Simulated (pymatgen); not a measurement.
# Diffraction lines of FeB₄

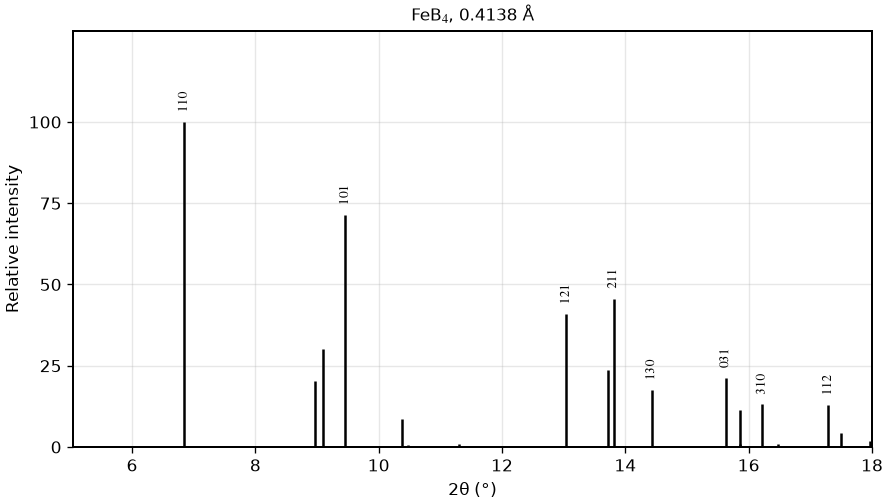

FeB₄, orthorhombic, space group Pnnm (No. 58), a = 4.579 Å, b = 5.298 Å and c = 2.999 Å. This is a computed pattern, not a measured one: kinematic X-ray intensities for X-rays of 0.4138 Å from 0° to 18°, with B factors of 0.7 to 0.9 Å² and neutral spherical atoms. Lines under 0.5 % of the strongest are left out.

The highest line, (110), stands at 2θ = 6.85° (d = 3.464 Å). The next strongest, (101) at 9.46°, reaches 71 % of it.

The nine strongest lines:

| 2θ (°) | d (Å) | hkl | planes | relative intensity |
| --- | --- | --- | --- | --- |
| 6.85 | 3.464 | 110 | 4 | 100 |
| 8.96 | 2.649 | 020 | 2 | 20 |
| 9.09 | 2.610 | 011 | 4 | 30 |
| 9.46 | 2.509 | 101 | 4 | 71 |
| 13.04 | 1.822 | 121 | 8 | 41 |
| 13.72 | 1.732 | 220 | 4 | 24 |
| 13.81 | 1.721 | 211 | 8 | 46 |
| 14.43 | 1.648 | 130 | 4 | 18 |
| 15.63 | 1.522 | 031 | 4 | 21 |

Measured cost: 1.4 s on 1 thread of Arm Neoverse V2, shared host (pymatgen, X-ray powder pattern, FeB4).
